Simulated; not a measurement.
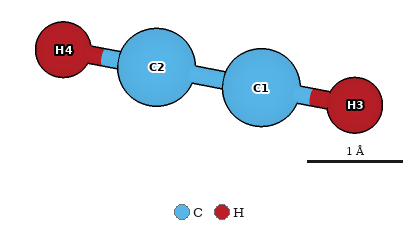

Fig. 1: The structure (ball-and-stick view, seen at a tilt; atoms are numbered from 1 in the order of the input). Bond lengths as drawn: C–C 1.20 Å and C–H 1.06 to 1.07 Å.

# Run report: C2H2, single-point calculation

System: C2H2.
Method: RKS PBE-D4/def2-TZVPPD.

The geometry comes from this level: PBE0-D4/def2-TZVP.

**Input**
```yaml
crystal:
  periodic: [false, false, false]
  atoms:
    - {symbol: C, position_ang: [0.839451, 0.585929, -2.237990]}
    - {symbol: C, position_ang: [-0.224615, 0.506377, -2.781220]}
    - {symbol: H, position_ang: [1.784368, 0.654956, -1.751168]}
    - {symbol: H, position_ang: [-1.170085, 0.440126, -3.266817]}
basis:
  gaussian: {orbitals: "def2-TZVPPD.json"}
hamiltonian: {xc: pbe, dispersion: d4}
```

Launched with:
```bash
dft run in.yaml --threads 4 --pin off --events-out ev --progress --plain --max-ram 9574MiB
```

**Output**
```
Functional definition: PBE
  name "PBE"
  cite "Perdew, Burke & Ernzerhof, Phys. Rev. Lett. 77, 3865 (1996) doi:10.1103/PhysRevLett.77.3865"
  parent pbe
  parameter kappa = 0.804
  parameter beta = 0.06672455060314922
  exchange = pbe_x(kappa = kappa, mu = beta*pi^2/3)
  correlation = pbe_c(beta = beta)
466 factors; their error is unknown
mean field evaluation 1: about -2095.9219 eV, gradient 5.0e1 eV
mean field evaluation 2: about -2089.6273 eV, gradient 6.8e1 eV
mean field evaluation 4: about -2102.1553 eV, gradient 5.5e-1 eV
mean field evaluation 8: about -2102.1559 eV, gradient 8.2e-3 eV
mean field evaluation 16: about -2102.1411 eV, gradient 7.5e-6 eV
mean field -2102.14107514 eV, -77.2522596292 hartree, gradient 7.5e-6 eV, S^2 0.000000; 0 other end points of the search recorded, 0 dependent functions left out
reference -2102.14110382 eV, -77.2522606829 hartree; 7, 7 occupied and 101, 101 virtual orbitals, 466 factors
Total energy: -2102.17070949 eV, -77.2533486714 hartree
```

**Summary**

- outcome: converged
- total energy: −2102.1707 eV
- mean-field energy: −2102.1411 eV
- dispersion energy: −0.0296 eV
- SCF solution under orbital rotations: stable
- hardware: 4 threads of Intel Xeon @ 2.50GHz, 31 GiB of memory available, shared host
- peak memory: 0.69 GiB

The PBE-D4/def2-TZVPPD run behind this (4 atoms in its input) took 0.45 s on 4 threads of Intel Xeon Platinum 8259CL. The machine was shared with other jobs. The program was a development build.
